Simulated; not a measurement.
# H2Cl (doublet): the correlation ladder at distance H1–H2 along a hydrogen transfer = 0.926 Å, 6-31G, part 2 of 2

Gaussian basis; 6-31G, core rule «outside noble gas», up to 5 orbitals frozen. Earlier steps stand in the parts before.

**10. CASSCF and MRCISD+Q, 3 electrons in 3 orbitals**

The input, in.yaml:

```yaml
crystal:
  periodic: [false, false, false]
  atoms:
    - {symbol: H, position_ang: [0.000000, 0.000000, -1.112333]}
    - {symbol: H, position_ang: [0.000000, 0.000000, -0.186333]}
    - {symbol: Cl, position_ang: [0.000000, 0.000000, 1.298667]}
basis:
  gaussian: {orbitals: 6-31G}
magnetization: {spin_polarized: false, initial_magnetization: 1}
correlation: {method: fic_mrcisd_q, electrons: outside_noble_gas, active_space: {window: {electrons: 3, orbitals: 3}}}
```

Run with:

```
$ dft run in.yaml --threads 1 --pin off --events-out ev --progress --plain --max-ram 2393MiB
```

Log (excerpt; [...] marks lines left out):

```text
Functional definition: HF
  name "HF"
  cite "Fock, Z. Phys. 61, 126 (1930) doi:10.1007/BF01340294"
  parent pbe
[...]
204 factors; integrals over basis functions are off by at most 7.3e-4 eV
[...]
mean field -12531.26428567 eV, -460.5154685023 hartree, gradient 1.2e-6 eV, S^2 0.750000; 3 other end points of the search recorded, 0 dependent functions left out
reference -12531.26428567 eV, -460.5154685023 hartree; 10, 9 occupied and 7, 8 virtual orbitals, 204 factors
state -12532.06902349 eV, -460.5450420717 hartree
contracted CI cycle   1: correlation 0.00000000 eV, 0.0000000000 hartree, residual 8.22e0 eV
contracted CI cycle   2: correlation -1.14661253 eV, -0.0421372333 hartree, residual 1.33e0 eV
contracted CI cycle   3: correlation -1.18359508 eV, -0.0434963171 hartree, residual 2.77e-1 eV
contracted CI cycle   4: correlation -1.18489410 eV, -0.0435440549 hartree, residual 8.11e-2 eV
contracted CI cycle   5: correlation -1.18500222 eV, -0.0435480285 hartree, residual 2.41e-2 eV
contracted CI cycle   6: correlation -1.18501347 eV, -0.0435484417 hartree, residual 9.73e-3 eV
contracted CI cycle   7: correlation -1.18501551 eV, -0.0435485167 hartree, residual 3.02e-3 eV
contracted CI cycle   8: correlation -1.18501566 eV, -0.0435485223 hartree, residual 8.44e-4 eV
state -12532.06902349 eV, -460.5450420717 hartree; corrected -12533.28049647 eV, -460.5895628825 hartree
Total energy: -12533.28049647 eV, -460.5895628825 hartree
```

It took 0.33 s on 1 thread of Arm Neoverse V1, shared host.

From the report: 9 determinants; active occupations 1.96, 1.00, 0.04.

**11. CASSCF and NEVPT2, 3 electrons in 3 orbitals**

Changes to in.yaml since step 10:

```diff
@@ -9,2 +9,2 @@
 magnetization: {spin_polarized: false, initial_magnetization: 1}
-correlation: {method: fic_mrcisd_q, electrons: outside_noble_gas, active_space: {window: {electrons: 3, orbitals: 3}}}
+correlation: {method: sc_nevpt2, electrons: outside_noble_gas, active_space: {window: {electrons: 3, orbitals: 3}}}
```

Launched as before.

Log:

```text
Functional definition: HF
  name "HF"
  cite "Fock, Z. Phys. 61, 126 (1930) doi:10.1007/BF01340294"
  parent pbe
  exchange = exact_x
  correlation = 0
204 factors; integrals over basis functions are off by at most 7.3e-4 eV
mean field evaluation 1: about -12530.7337 eV, gradient 9.5e0 eV
mean field evaluation 2: about -12530.7352 eV, gradient 9.5e0 eV
mean field evaluation 4: about -12531.2597 eV, gradient 6.3e-1 eV
mean field evaluation 8: about -12531.2641 eV, gradient 5.7e-2 eV
mean field evaluation 16: about -12529.7661 eV, gradient 1.9e-2 eV
mean field evaluation 32: about -12529.7642 eV, gradient 3.4e-2 eV
mean field -12531.26428567 eV, -460.5154685023 hartree, gradient 1.2e-6 eV, S^2 0.750000; 3 other end points of the search recorded, 0 dependent functions left out
reference -12531.26428567 eV, -460.5154685023 hartree; 10, 9 occupied and 7, 8 virtual orbitals, 204 factors
state -12532.06902349 eV, -460.5450420717 hartree
state -12532.06902349 eV, -460.5450420717 hartree; corrected -12533.10343873 eV, -460.5830561306 hartree
Total energy: -12533.10343873 eV, -460.5830561306 hartree
```

Run time: 0.18 s. Hardware: 1 thread of Arm Neoverse V1, shared host.

From the report: 9 determinants; active occupations 1.96, 1.00, 0.04.

**12. CASSCF and MRCISD+Q, 9 electrons in 6 orbitals**

Changes to in.yaml since step 11:

```diff
@@ -9,2 +9,2 @@
 magnetization: {spin_polarized: false, initial_magnetization: 1}
-correlation: {method: sc_nevpt2, electrons: outside_noble_gas, active_space: {window: {electrons: 3, orbitals: 3}}}
+correlation: {method: fic_mrcisd_q, electrons: outside_noble_gas, active_space: {window: {electrons: 9, orbitals: 6}, shells: [{species: Cl, l: s, shell: 3}, {species: Cl, l: p, shell: 3}, {species: H, l: s, shell: 1}]}}
```

Launched as before.

Log (excerpt; [...] marks lines left out):

```text
Functional definition: HF
  name "HF"
  cite "Fock, Z. Phys. 61, 126 (1930) doi:10.1007/BF01340294"
  parent pbe
[...]
316 factors; integrals over basis functions are off by at most 1.2e-7 eV
[...]
mean field -12531.26438361 eV, -460.5154721015 hartree, gradient 1.2e-6 eV, S^2 0.750000; 3 other end points of the search recorded, 0 dependent functions left out
reference -12531.26438361 eV, -460.5154721015 hartree; 10, 9 occupied and 7, 8 virtual orbitals, 316 factors
state -12532.11125927 eV, -460.5465942081 hartree
contracted CI cycle   1: correlation 0.00000000 eV, 0.0000000000 hartree, residual 8.09e0 eV
contracted CI cycle   2: correlation -1.09561675 eV, -0.0402631728 hartree, residual 1.56e0 eV
contracted CI cycle   3: correlation -1.14350176 eV, -0.0420229144 hartree, residual 3.35e-1 eV
contracted CI cycle   4: correlation -1.14576681 eV, -0.0421061535 hartree, residual 7.49e-2 eV
contracted CI cycle   5: correlation -1.14588850 eV, -0.0421106257 hartree, residual 1.41e-2 eV
contracted CI cycle   6: correlation -1.14589167 eV, -0.0421107420 hartree, residual 3.19e-3 eV
contracted CI cycle   7: correlation -1.14589183 eV, -0.0421107479 hartree, residual 6.48e-4 eV
state -12532.11125927 eV, -460.5465942081 hartree; corrected -12533.28172667 eV, -460.5896080918 hartree
Total energy: -12533.28172667 eV, -460.5896080918 hartree
Checks for a lower state left out: starts, orbital_swaps
```

It took 0.51 s on 1 thread of Arm Neoverse V1, shared host.

From the report: 32 determinants; active occupations 2.00, 2.00, 2.00, 1.96, 1.00, 0.04.

**13. CASSCF and NEVPT2, 9 electrons in 6 orbitals**

The input, in.yaml:

```yaml
crystal:
  periodic: [false, false, false]
  atoms:
    - {symbol: H, position_ang: [0.000000, 0.000000, -1.112333]}
    - {symbol: H, position_ang: [0.000000, 0.000000, -0.186333]}
    - {symbol: Cl, position_ang: [0.000000, 0.000000, 1.298667]}
basis:
  gaussian: {orbitals: 6-31G}
magnetization: {spin_polarized: false, initial_magnetization: 1}
correlation: {method: sc_nevpt2, electrons: outside_noble_gas, active_space: {window: {electrons: 9, orbitals: 6}, shells: [{species: Cl, l: s, shell: 3}, {species: Cl, l: p, shell: 3}, {species: H, l: s, shell: 1}]}}
```

Same command.

Log:

```text
Functional definition: HF
  name "HF"
  cite "Fock, Z. Phys. 61, 126 (1930) doi:10.1007/BF01340294"
  parent pbe
  exchange = exact_x
  correlation = 0
316 factors; integrals over basis functions are off by at most 1.2e-7 eV
mean field evaluation 1: about -12530.7337 eV, gradient 9.5e0 eV
mean field evaluation 2: about -12530.7353 eV, gradient 9.5e0 eV
mean field evaluation 4: about -12531.2598 eV, gradient 6.3e-1 eV
mean field evaluation 8: about -12531.2642 eV, gradient 5.7e-2 eV
mean field evaluation 16: about -12529.7662 eV, gradient 1.9e-2 eV
mean field -12531.26438361 eV, -460.5154721015 hartree, gradient 1.2e-6 eV, S^2 0.750000; 3 other end points of the search recorded, 0 dependent functions left out
reference -12531.26438361 eV, -460.5154721015 hartree; 10, 9 occupied and 7, 8 virtual orbitals, 316 factors
state -12532.11125927 eV, -460.5465942081 hartree
state -12532.11125927 eV, -460.5465942081 hartree; corrected -12532.98931681 eV, -460.5788622275 hartree
Total energy: -12532.98931681 eV, -460.5788622275 hartree
Checks for a lower state left out: starts, orbital_swaps
```

Wall time 0.21 s (1 thread of Arm Neoverse V1, shared host).

From the report: 32 determinants; active occupations 2.00, 2.00, 2.00, 1.96, 1.00, 0.04.

**14. Full CI**

The input, in.yaml:

```yaml
crystal:
  periodic: [false, false, false]
  atoms:
    - {symbol: H, position_ang: [0.000000, 0.000000, -1.112333]}
    - {symbol: H, position_ang: [0.000000, 0.000000, -0.186333]}
    - {symbol: Cl, position_ang: [0.000000, 0.000000, 1.298667]}
basis:
  gaussian: {orbitals: 6-31G}
magnetization: {spin_polarized: false, initial_magnetization: 1}
correlation: {method: fci, electrons: outside_noble_gas}
```

The command is unchanged.

Log (excerpt; [...] marks lines left out):

```text
Functional definition: HF
  name "HF"
  cite "Fock, Z. Phys. 61, 126 (1930) doi:10.1007/BF01340294"
  parent pbe
[...]
316 factors; integrals over basis functions are off by at most 1.2e-7 eV
[...]
mean field -12531.26438361 eV, -460.5154721015 hartree, gradient 1.2e-6 eV, S^2 0.750000; 3 other end points of the search recorded, 0 dependent functions left out
determinant -12531.26438361 eV, -460.5154721015 hartree, with singles and doubles -12533.27505479 eV, -460.5893629046 hartree
determinant -12529.76621458 eV, -460.4604154053 hartree, with singles and doubles -12531.31873002 eV, -460.5174692953 hartree
5 core orbitals not correlated: weight in the atoms' cores, before any rotation towards them, 1.000 or more for the frozen orbitals, at most 0.000 for the correlated occupied ones
reference -12531.26438361 eV, -460.5154721015 hartree; 5, 4 occupied and 7, 8 virtual orbitals, 316 factors
state -12533.29823905 eV, -460.5902149104 hartree
Total energy: -12533.29823905 eV, -460.5902149104 hartree
```

Wall time 1.4 s (1 thread of Arm Neoverse V1, shared host).

From the report: 97,616 determinants, symmetry A1.

**15. Natural occupations**

Natural occupations of the FCI state about the gap (report; correlated orbitals 1 to 10): 1.992, 1.988, 1.988, 1.958, 1.000, 0.035, 0.011, 0.011, 0.008, 0.004. The count of effectively unpaired electrons, Σ n²(2 − n)², is 1.01; a single determinant of this spin has 1.

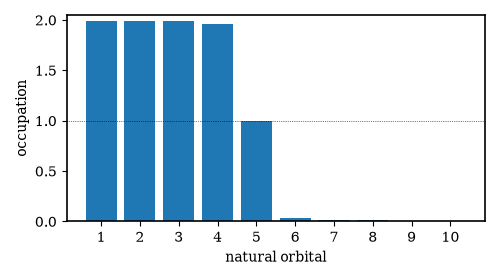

Natural occupations of the FCI state.

**16. Misses and costs**

The yardstick is full CI for this spin, exact in this basis with these frozen cores. Rows without a time come out of other runs: HF, MP2 and CCSD of CCSD(T), CCSDT of CCSDT(Q), CASSCF and MRCISD of the multireference runs.

Differences are taken before rounding.

| method | energy from the lowest RHF (meV) | from FCI (meV) | time |
| --- | --- | --- | --- |
| RHF | 0.0 | +2034.0 |  |
| UHF | -289.2 | +1744.7 |  |
| RMP2 | -1650.1 | +383.8 |  |
| UMP2 | -1626.8 | +407.1 |  |
| CISD | -1958.2 | +75.8 | 0.21 s |
| RCCSD | -2010.7 | +23.3 |  |
| UCCSD | -2013.8 | +20.2 |  |
| RCCSD(T) | -2028.5 | +5.5 | 0.36 s |
| UCCSD(T) | -2029.1 | +4.9 | 0.36 s |
| BCCD(T) | -2028.8 | +5.2 | 0.48 s |
| RCCSDT | -2032.9 | +1.1 |  |
| UCCSDT | -2033.1 | +0.8 |  |
| CISDTQ | -2032.4 | +1.5 | 0.96 s |
| RCCSDT(Q) | -2033.8 | +0.2 | 2.7 s |
| UCCSDT(Q) | -2033.8 | +0.1 | 2.4 s |
| CASSCF pair | -804.7 | +1229.2 |  |
| NEVPT2 pair | -1839.2 | +194.8 | 0.18 s |
| MRCISD pair | -1989.8 | +44.2 |  |
| MRCISD+Q pair | -2016.2 | +17.7 | 0.33 s |
| CASSCF valence | -847.0 | +1187.0 |  |
| NEVPT2 valence | -1725.0 | +308.9 | 0.21 s |
| MRCISD valence | -1992.9 | +41.1 |  |
| MRCISD+Q valence | -2017.4 | +16.5 | 0.51 s |
| FCI | -2034.0 | 0 | 1.4 s |

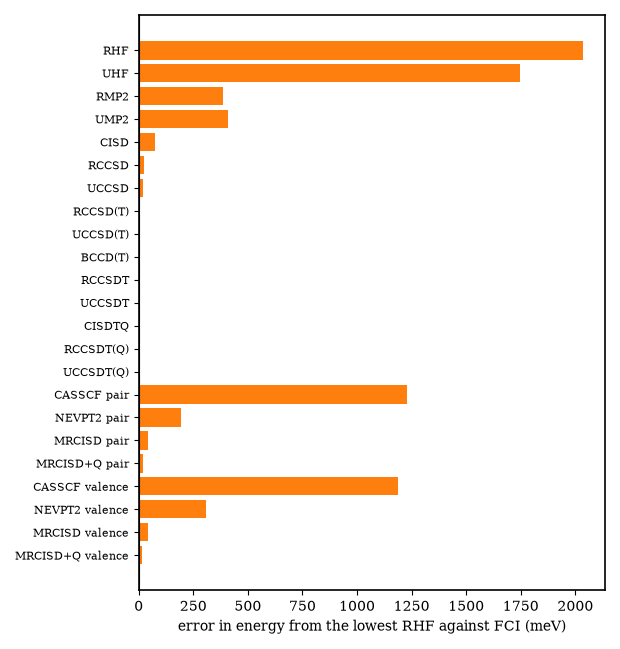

How far each level lands from FCI.

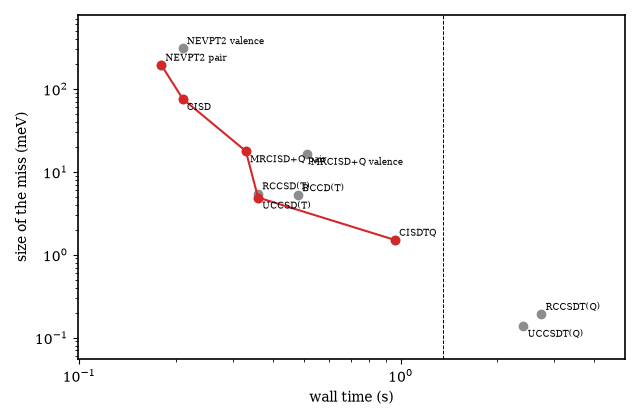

Miss against cost. Red marks the levels that no quicker level drawn beats (of those quicker than the yardstick), and the dashed line is the time of FCI. Times are from a shared host. Runs this short are mostly start-up, so their order is noise.

**17. Summary of results**

This closing draws on all 2 parts.

| quantity | value |
| --- | --- |
| FCI below the RHF energy | -2.0340 eV |
| RMP2 from FCI | +383.8 meV |
| UMP2 from FCI | +407.1 meV |
| RCCSD from FCI | +23.3 meV |
| RCCSD(T) from FCI | +5.5 meV |
| UCCSD(T) from FCI | +4.9 meV |
| RCCSDT(Q) from FCI | +0.2 meV |
| UCCSDT(Q) from FCI | +0.1 meV |
| NEVPT2 pair from FCI | +194.8 meV |
| MRCISD+Q pair from FCI | +17.7 meV |
| NEVPT2 valence from FCI | +308.9 meV |
| levels within 1 kcal/mol (43 meV) | RCCSD, UCCSD, RCCSD(T), UCCSD(T), BCCD(T), RCCSDT, UCCSDT, CISDTQ, RCCSDT(Q), UCCSDT(Q), MRCISD+Q pair, MRCISD valence, MRCISD+Q valence |
| T1 diagnostic | 0.021 |
| effectively unpaired electrons | 1.01 |

**Reading.** RCCSD(T) lands +5.5 meV from the yardstick (0.3 % of the correlation energy). One determinant dominates. Of the multireference levels listed MRCISD+Q valence comes nearest in total energy (+16.5 meV), which doesn't show that its space is the better one. These misses are within one basis, not against nature; the frozen cores of restricted and unrestricted runs differ, which can shift their rows.
